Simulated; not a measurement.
Consider Cs (slab).

```
Cs
1.0
     5.56631    0.00000    0.00000
    -2.78315    4.82056    0.00000
     0.00000    0.00000   28.88772
Cs
4
Direct
  0.66667 0.33333 0.25963
  0.33333 0.66667 0.41988
  0.66667 0.33333 0.58012
  0.33333 0.66667 0.74037
```

All numbers below come from Kohn-Sham DFT of a periodic cell, r2SCAN0, built-in PAW.

**What can the converged valence pseudo-density and electron localisation function tell about the bonding?**

Cs–Cs (5.57 Å): ρ at the midpoint is about 0.01 e/Å³; the ELF is about 0.30 at the midpoint: no localised pair shows between them.
Cs–Cs (5.64 Å): ρ at the midpoint is about 0.01 e/Å³; the ELF is about 0.25 at the midpoint: no localised pair shows between them.

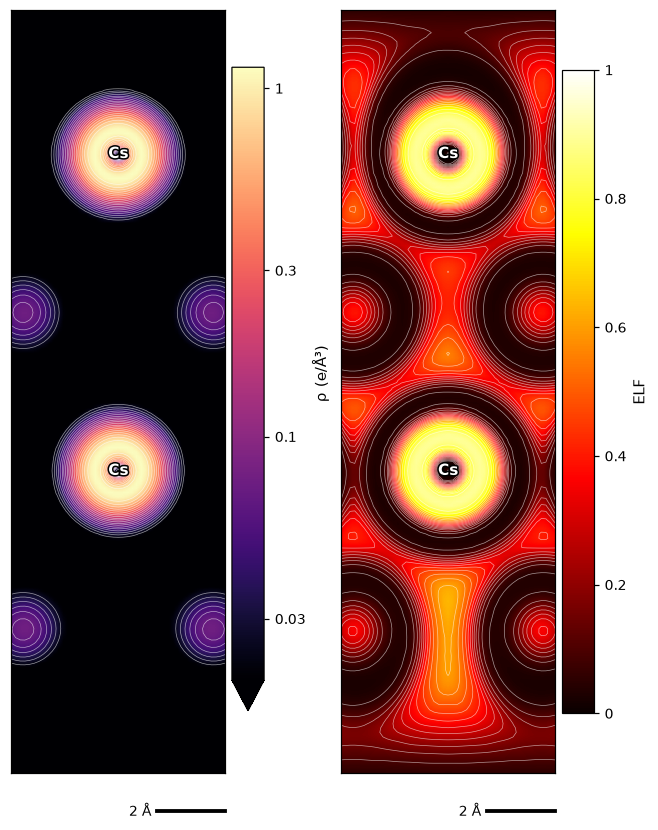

Computed valence pseudo-density and electron localisation function on the (100) plane of the calculation cell, a cut from vacuum to vacuum, in this order. 

The density is the valence pseudo-density of a PAW calculation; it isn't the true density close to the nuclei.

Cost: the run behind this (4 atoms in its input) took 2.1 min on 2 threads of Intel Xeon 6975P-C (Granite Rapids). The host was shared, so the time is rough. The program was a development build.
